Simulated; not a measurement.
# Atoms in GaN

GaN in the cubic space group Fm3̄m; a = 4.181 Å. Cell and atoms were relaxed with LDA.

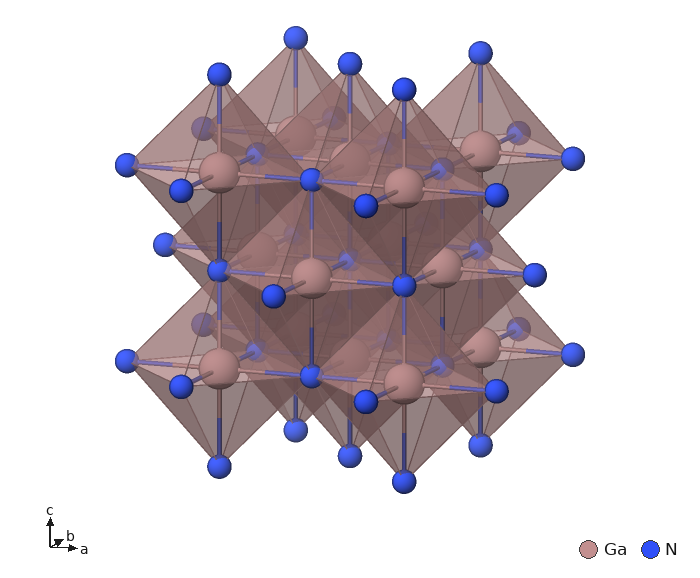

The Ga atoms sit inside the shaded polyhedra. Thin lines mark the conventional cell. Atoms beyond the cell are drawn where they complete the neighbours of those inside.

Around each Ga lie six N, at the corners of a regular octahedron, 2.09 Å away. The GaN₆ octahedra share edges and corners with one another. Each N is bound to six Ga. The bonds link all atoms into one three-dimensional net.

The conventional cell holds 4 formula units in 73.1 Å³, which makes a density of 7.61 g/cm³. This is not the usual form of GaN, which has the space group P6₃mc.

Measured cost: 2.1 s on 4 threads of Arm Neoverse V1, shared host (cell relaxation, LDA, GaN, 2 atoms, k-mesh 12×12×12, cutoff 420 eV).
